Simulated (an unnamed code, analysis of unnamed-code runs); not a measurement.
# V_P under the (001) surface of SrCd2P2: energy against depth, part 3 of 3

How does the energy of V_P change with depth under the (001) face of SrCd2P2? Model: a cell of 40 host atoms with 1 P taken out, a symmetric slab with vacuum.

unnamed code; plane-wave PAW DFT, PBE and LDA; a slab with vacuum, neutral defects.

So far. Step 2 (The clean slab): On a dense mesh the slab's energy differs by 17 meV an atom, so the supercells take one more k-point along each vector. Step 3 (Does the supercell reconstruct?): Atoms end at most 0.03 Å from the small cell's positions, so the small cell's structure is at least a local minimum.

### 5. Energies and states

Level of this step: plane-wave PAW DFT, PBE, periodic cell with vacuum; single point of a neutral defect in a slab on the structure relaxed with PBE (unnamed code).

Single points on the relaxed structures give the energies, all at one sampling, and show where the defect's states lie.

Contents of layer2_M1.point.pbe/input.yaml:

```yaml
crystal:
  lattice:
    - [8.719044, 0.0, 0.0]
    - [4.359522, 7.550914, 0.0]
    - [0.0, 0.0, 26.0]
  atoms:
    - { symbol: Sr, position: [-0.00214071, 0.00112934, 0.35990153] }
    - { symbol: Sr, position: [-0.00166472, 0.00106886, 0.63695844] }
[... 1 atom line left out ...]
    - { symbol: Cd, position: [0.33139716, 0.3342599, 0.46966179] }
    - { symbol: Cd, position: [0.17450045, 0.17697364, 0.53887969] }
[... 8 atom lines left out ...]
    - { symbol: Cd, position: [0.17428462, 0.64912104, 0.53879002] }
[... 6 atom lines left out ...]
    - { symbol: Sr, position: [0.50286784, -0.00781271, 0.64024617] }
[... 2 atom lines left out ...]
    - { symbol: Cd, position: [0.6457756, 0.17720828, 0.53890522] }
[... 6 atom lines left out ...]
    - { symbol: Sr, position: [0.50297144, 0.50547111, 0.64019115] }
[... 7 atom lines left out ...]
    - { symbol: P, position: [0.66519939, 0.66766745, 0.71470153] }
basis:
  ecutwfc: 420
  xc_grid: 2
hamiltonian:
  xc: pbe
kpoints:
  mp_grid: { grid: [3, 3, 1] }
magnetization:
  spin_polarized: true
  initial_magnetization: 1
  spin_locking: { lock_magnetization: hard }
scf:
  occupations: { method: fermi_dirac, width: 0.01 }
  max_iter: 100
output:
  forces: true
  eigenvalues: true
  eigenstates: { localisation: true }
  populations: true
checkpoint:
  write: "../layer2_M1.point.pbe.run"
  compress: false
  write_wavefunctions: false
  write_every: 100000
```

Started as:

```
$ dft run input.yaml --threads 4 --pin off --max-ram 18841MiB --backend cpu --events-out ev --progress --plain --runs-dir out
```

Numbers of over 12 decimals in the logs are rounded to 6 here.

What it wrote:

```text
[...]
Crystal: 39 atoms, lattice volume = 1711.756 Å³
Basis set: ecut = 420 eV, 33549 PW (Γ), exchange–correlation on 120×120×360 points (8 copies of the dense FFT grid, shifted against one another)
Bands: 286, of which v1, the nominal top of the filled ones, is band 238 counted from 1 (237 counted from 0)
Symmetry: 1 space group operations
[...]
k-points: 5 of 9 (time reversal used)
[...]
Starting moments: Σ|m| = 1 μB on 39 of 39 sites
[...]
SCF iter   1: F=—  HF=-171793.977930 eV  |F-HF|=—  |Δ(HF+E_count)|=         —  Δρ=1.61e-2 (↑1.61e-2 ↓1.57e-2)  dr2=5.68e1  dr2_m=1.38e-2  M=1.000 μB ∫|m|=1.000 μB  β_m=0.30  ethr=3.10e-3  ⟨swp⟩=11.3  Hψ=15781  notcnv=0  defer=202
[...]
SCF iter  12: F=-171779.311442 eV  HF=-171779.311442 eV  |F-HF|=1.83e-8  |Δ(HF+E_count)|=   7.74e-8  Δρ=4.26e-7 (↑4.20e-7 ↓4.26e-7)  dr2=1.89e-8  dr2_m=1.25e-10  M=1.000 μB ∫|m|=1.035 μB  ethr=2.11e-11  ⟨swp⟩=20.4  Hψ=17803  notcnv=0
SCF 1 converged in 12 iterations: F = -171779.311442 eV  dr2 = 1.89e-8
[...]
SCF converged after 12 iterations
[...]
Magnetization: 1.0000 μB (238.0000 up, 237.0000 down)
Absolute magnetization: 1.0405 μB (∫|ρ↑−ρ↓|, with the PAW one-centre terms)
[...]
Per-site moments (μB) at R_I (Å): [(0.00819398, 1.300103), (0.00202311, 1.269593), (9.919908549984175e-5, 1.062230), [... 36 left out ...]
Free energy (F): -171779.311442 eV
[...]
Internal energy: -171779.311440 eV  (E = F + TS)
E sigma→0 (E₀):  -171779.311441 eV
Entropy (-TS):   -0.000002 eV (-0.000 meV/atom)
Fermi energy:    3.911037 (↑ 4.084129, ↓ 3.559792) eV
[...]
--- Forces (eV/Å), atoms counted from 1 ---
  atom   1  Sr     0.00133228    -0.00163263     0.00214876
  atom   2  Sr     0.00082393    -0.00155889    -0.00601506
  [... 1 atom left out ...]
  atom   4  Cd     0.00047556     0.00361427    -0.00371216
  atom   5  Cd     0.00698656     0.00416676     0.00987140
  atom   6  Cd    -0.00112642     0.00039507     0.00705766
  [... 4 atoms left out ...]
  atom  11  Sr    -0.00220206     0.00089932    -0.00365256
  [... 2 atoms left out ...]
  atom  14  Cd    -0.00024088    -0.00986176     0.01308306
  [... 6 atoms left out ...]
  atom  21  Sr    -0.00087164    -0.00460240    -0.00684383
  [... 2 atoms left out ...]
  atom  24  Cd    -0.00601019     0.00371488     0.01055534
  [... 3 atoms left out ...]
  atom  28  P     -0.00067893     0.00450727     0.00934636
  [... 2 atoms left out ...]
  atom  31  Sr    -0.00014049     0.00095243    -0.00286214
  [... 6 atoms left out ...]
  atom  38  P     -0.00279389    -0.00109485     0.00445503
  [... 1 atom left out ...]
  max |Σ_I F_I| component: 3.97e-5 eV/Å
--- Band table (eV; the first three rows and the last of 10) ---
[...]
[... further k-points left out ...]
--- Löwdin populations: 39 sites ---
  site symbol       q [e]    m [muB]
     0     Sr      8.4789     0.0067
     1     Sr      8.4822     0.0032
  [... 1 atom left out ...]
     3     Cd     18.9726     0.0175
     4     Cd     19.0921     0.0980
     5     Cd     18.8697     0.0038
  [... 4 atoms left out ...]
    10     Sr      8.5435     0.0239
  [... 2 atoms left out ...]
    13     Cd     19.0908     0.0980
  [... 6 atoms left out ...]
    20     Sr      8.5435     0.0240
  [... 2 atoms left out ...]
    23     Cd     19.0927     0.0982
  [... 3 atoms left out ...]
    27      P      6.5533     0.0449
  [... 2 atoms left out ...]
    30     Sr      8.5435     0.0241
  [... 6 atoms left out ...]
    37      P      6.5533     0.0448
  [... 1 atom left out ...]
  spilling = 0.013228 (of n_electrons = 475.000000)
```

Wall time 5.5 min (4 threads of Arm Neoverse V2, shared host); peak memory 9.4 GiB.

The column dr2 measures how far the density is from self-consistency, as an energy; F and HF (Harris–Foulkes) agree once it is small.

From eigenstates.tsv, first k-point; energies on the run's zero. The participation number counts the atoms that a state is spread over, of 39; bands count from 0.

| spin | band | energy (eV) | occupation | participation | largest share on | share |
| --- | --- | --- | --- | --- | --- | --- |
| down | 231 | 2.654 | 1.00 | 16.1 | P37 | 0.15 |
| down | 232 | 2.655 | 1.00 | 16.1 | P37 | 0.15 |
| down | 233 | 2.932 | 1.00 | 10.7 | P29 | 0.16 |
| down | 234 | 2.932 | 1.00 | 10.8 | P9 | 0.16 |
| down | 235 | 3.287 | 1.00 | 11.5 | P7 | 0.13 |
| down | 236 | 3.288 | 1.00 | 11.5 | P7 | 0.13 |
| down | 237 | 4.046 | 0.00 | 19.0 | Cd6 | 0.08 |
| down | 238 | 4.195 | 0.00 | 27.9 | Cd4 | 0.06 |
| down | 239 | 4.660 | 0.00 | 19.7 | Cd25 | 0.09 |
| down | 240 | 4.660 | 0.00 | 19.4 | Cd35 | 0.11 |
| down | 241 | 4.663 | 0.00 | 27.3 | Cd34 | 0.08 |
| up | 232 | 2.645 | 1.00 | 15.6 | P37 | 0.15 |
| up | 233 | 2.918 | 1.00 | 10.5 | P29 | 0.17 |
| up | 234 | 2.918 | 1.00 | 10.5 | P9 | 0.16 |
| up | 235 | 3.281 | 1.00 | 11.4 | P7 | 0.14 |
| up | 236 | 3.282 | 1.00 | 11.4 | P7 | 0.14 |
| up | 237 | 3.990 | 1.00 | 19.9 | Cd6 | 0.08 |
| up | 238 | 4.179 | 0.00 | 28.8 | Cd4 | 0.06 |
| up | 239 | 4.588 | 0.00 | 19.2 | Sr31 | 0.09 |
| up | 240 | 4.588 | 0.00 | 19.2 | Cd35 | 0.09 |
| up | 241 | 4.649 | 0.00 | 27.2 | Cd34 | 0.09 |
| up | 242 | 4.701 | 0.00 | 17.8 | Cd6 | 0.14 |

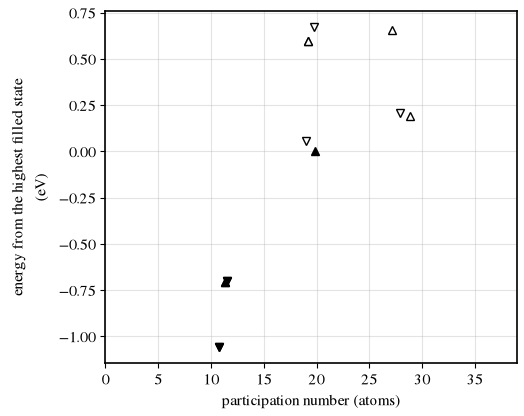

States next to the filling edge at the first k-point: energy against spread. Filled marks are occupied, open marks empty; triangles up and down are the spins.

Löwdin populations of the atoms near the centre, and their excess over far atoms of the same element, which can also hold differences between inequivalent host sites (the log counts sites from 0):

| atom | distance from the centre (Å) | electrons | excess |
| --- | --- | --- | --- |
| Cd24 | 2.50 | 19.093 | 0.226 |
| Cd14 | 2.51 | 19.091 | 0.224 |
| Cd5 | 2.52 | 19.092 | 0.225 |
| Cd4 | 2.61 | 18.973 | 0.105 |
| Sr31 | 3.16 | 8.543 | 0.066 |
| Sr21 | 3.16 | 8.543 | 0.066 |
| Sr11 | 3.17 | 8.543 | 0.066 |
| Cd6 | 4.29 | 18.870 | 0.003 |

The largest moments in the atoms' spheres: Cd24 0.05, Cd5 0.04, Cd14 0.04, P28 0.03, P38 0.03, P18 0.03 μB.

Against the clean slab and P (black phosphorus):

| layer | depth (Å) | total moment (μB) | formation energy (eV) | against the deepest layer (eV) |
| --- | --- | --- | --- | --- |
| 1 | 0.56 | 1 | 2.39 | 0.22 |
| 2 | 4.36 | 1 | 2.16 | 0.00 |

### 6. The same structures under LDA

LDA on the same structures tests whether the order of the layers belongs to the functional.

layer2_M1.point.lda/input.yaml, as its differences from layer2_M1.point.pbe/input.yaml of step 5:

```diff
@@ -25,3 +25,3 @@
 hamiltonian:
-  xc: pbe
+  xc: lda
 kpoints:
@@ -41,3 +41,3 @@
 checkpoint:
-  write: "../layer2_M1.point.pbe.run"
+  write: "../layer2_M1.point.lda.run"
   compress: false
```

What it wrote:

```text
[...]
Crystal: 39 atoms, lattice volume = 1711.756 Å³
Basis set: ecut = 420 eV, 33549 PW (Γ), exchange–correlation on 120×120×360 points (8 copies of the dense FFT grid, shifted against one another)
Bands: 286, of which v1, the nominal top of the filled ones, is band 238 counted from 1 (237 counted from 0)
Symmetry: 1 space group operations
[...]
k-points: 5 of 9 (time reversal used)
[...]
Starting moments: Σ|m| = 1 μB on 39 of 39 sites
[...]
SCF iter   1: F=—  HF=-168361.902240 eV  |F-HF|=—  |Δ(HF+E_count)|=         —  Δρ=1.63e-2 (↑1.63e-2 ↓1.58e-2)  dr2=5.55e1  dr2_m=1.38e-2  M=1.000 μB ∫|m|=1.000 μB  β_m=0.30  ethr=3.10e-3  ⟨swp⟩=11.3  Hψ=15803  notcnv=0  defer=209
[...]
atom  31  Sr     0.07150910     0.04220436     0.03555241
  [... 6 atoms left out ...]
  atom  38  P     -0.03160098    -0.01789365    -0.19225130
  [... 1 atom left out ...]
  max |Σ_I F_I| component: 6.94e-5 eV/Å
--- Band table (eV; the first three rows and the last of 10) ---
[...]
[... further k-points left out ...]
--- Löwdin populations: 39 sites ---
  site symbol       q [e]    m [muB]
     0     Sr      8.4905     0.0067
     1     Sr      8.4938     0.0036
  [... 1 atom left out ...]
     3     Cd     18.9923     0.0204
     4     Cd     19.1147     0.0934
     5     Cd     18.8943     0.0040
  [... 4 atoms left out ...]
    10     Sr      8.5531     0.0209
  [... 2 atoms left out ...]
    13     Cd     19.1134     0.0934
  [... 6 atoms left out ...]
    20     Sr      8.5530     0.0209
  [... 2 atoms left out ...]
    23     Cd     19.1153     0.0936
  [... 3 atoms left out ...]
    27      P      6.5062     0.0504
  [... 2 atoms left out ...]
    30     Sr      8.5531     0.0210
  [... 6 atoms left out ...]
    37      P      6.5062     0.0503
  [... 1 atom left out ...]
  spilling = 0.013726 (of n_electrons = 475.000000)
[key lines of the parts left out:]
SCF converged after 12 iterations
Magnetization: 1.0000 μB (238.0000 up, 237.0000 down)
Free energy (F): -168347.017010 eV
Fermi energy:    3.489623 (↑ 3.637783, ↓ 3.201157) eV
```

It took 5.2 min on 4 threads; peak memory 9.2 GiB.

Against the clean slab and P (black phosphorus):

| layer | depth (Å) | total moment (μB) | formation energy (eV) | against the deepest layer (eV) |
| --- | --- | --- | --- | --- |
| 1 | 0.56 | 1 | 2.63 | 0.31 |
| 2 | 4.36 | 1 | 2.32 | 0.00 |

The highest layer obtained now stands +0.31 eV from the deepest, against +0.22 eV before.

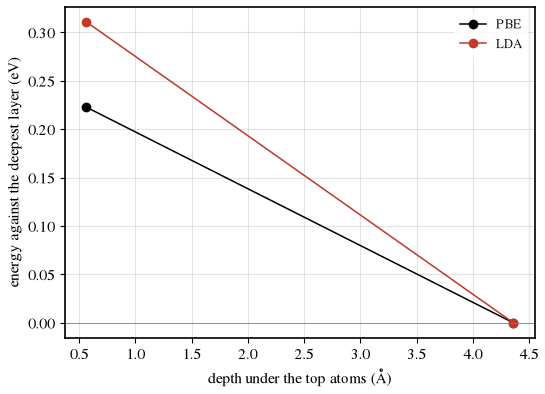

Lowest energy of the defect in each layer, against the deepest one.

### 7. Results

```
highest less deepest of the layers obtained (PBE) : 0.22 eV
layer of the lowest energy (PBE)                  : 2
highest less deepest of the layers obtained (LDA) : 0.31 eV
layer of the lowest energy (LDA)                  : 2
```

Under PBE V_P is 0.22 eV higher in layer 1 than in layer 2, 4.4 Å down, so of the sites run the one at the surface is the less favoured. The functionals give the same layer as lowest. The clean slab's gap at this sampling is 0.74 eV. Limits: neutral states alone; one site a layer, which need not be the same crystallographic site in every layer, at most four layers; one defect on one side of the slab, 8.7 Å from its images and with no dipole correction; the deepest layer of so thin a slab is not yet bulk, and the thickness was not varied; the in-plane lattice is the database's, not relaxed here; no adsorbates, no temperature.

[Logs are printed without paths, hosts, clocks, repeated set-up lines and the standing remarks that a program may print on its own settings, such as how far it seeks lower states.]

[Hosts, paths, dates, database ids (printed as entryN), source tags and the programs' standing remarks are cut or masked in the printed files.]

[Maps of the electrostatic potential energy from the unnamed code leave out the sawtooth potential of an applied field or a dipole correction, so their vacuum need not be flat.]
